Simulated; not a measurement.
# GaSbN2: the cost of one run

Program: an electronic-structure code. Level of theory: DFT r2SCAN, scalar-relativistic, plane waves, PAW. These are calculated values, not measurements.

1 further run of the same task is left out (set aside as unsound or not needed).

## (1) The system as given

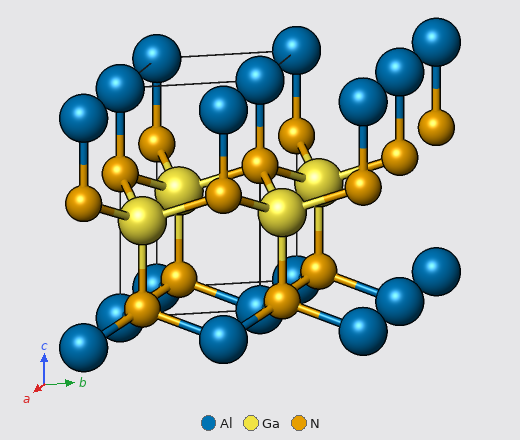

Start, viewed slightly off an axis; aluminium blue, gallium yellow, nitrogen amber. 2×2×1 cells are drawn. Atoms on the faces are drawn again on the opposite ones.

As a file:

```cif
data_structure
_symmetry_space_group_name_H-M 'P 1'
_symmetry_Int_Tables_number 1
_cell_length_a 3.1434
_cell_length_b 3.1434
_cell_length_c 5.0931
_cell_angle_alpha 90.000
_cell_angle_beta 90.000
_cell_angle_gamma 120.000
_cell_volume 43.58
loop_
_atom_site_label
_atom_site_type_symbol
_atom_site_fract_x
_atom_site_fract_y
_atom_site_fract_z
_atom_site_occupancy
Al1 Al 0.00000 0.00000 0.99931 1
Ga1 Ga 0.66667 0.33333 0.49730 1
N1 N 0.66667 0.33333 0.11220 1
N2 N 0.00000 0.00000 0.62758 1
```

It goes back to an entry of the Materials Project, which need not be the stable form.

This cell was relaxed beforehand with the same method: volume 10.90 Å³/atom, gap on the mesh 3.39 eV.

(A quick probe on a coarse mesh, which set the mesh and smearing, is not shown.)

## (3) A loose first relaxation (GaSbN2, the other end member)

Input file input.yaml:

```yaml
crystal:
  lattice:
    - [3.2363515027, 0.0, 0.0]
    - [-1.6181757513, 2.8027626169, 0.0]
    - [0.0, 0.0, 5.2437133946]
  atoms:
    - { symbol: Sb, position: [0.0, 0.0, 0.9993125558] }
    - { symbol: Ga, position: [0.6666666667, 0.3333333333, 0.4973012056] }
    - { symbol: "N", position: [0.6666666667, 0.3333333333, 0.1122040998] }
    - { symbol: "N", position: [0.0, 0.0, 0.6275821487] }
basis:
  ecutwfc: 500
kpoints:
  mp_grid: { grid: [6, 6, 4] }
hamiltonian:
  xc: r2scan
scf:
  occupations: { method: gaussian, width: 0.1 }
output:
  forces: true
  stress: true
  eigenvalues: true
relax:
  adjacent_minimum: "off"
  f_tol: 0.05
  max_steps: 60
  cell: { stress_tol: 0.5 }
```

On the command line:

```console
$ dft run input.yaml --threads 2 --pin off --max-ram 5120MiB --backend cpu --events-out ev --progress --plain --runs-dir out
```

What time and memory should one allow on 2 threads of Oxide Virtual Turin-like (Zen 5), shared host?

About 66 s, with a peak of 0.51 GiB.
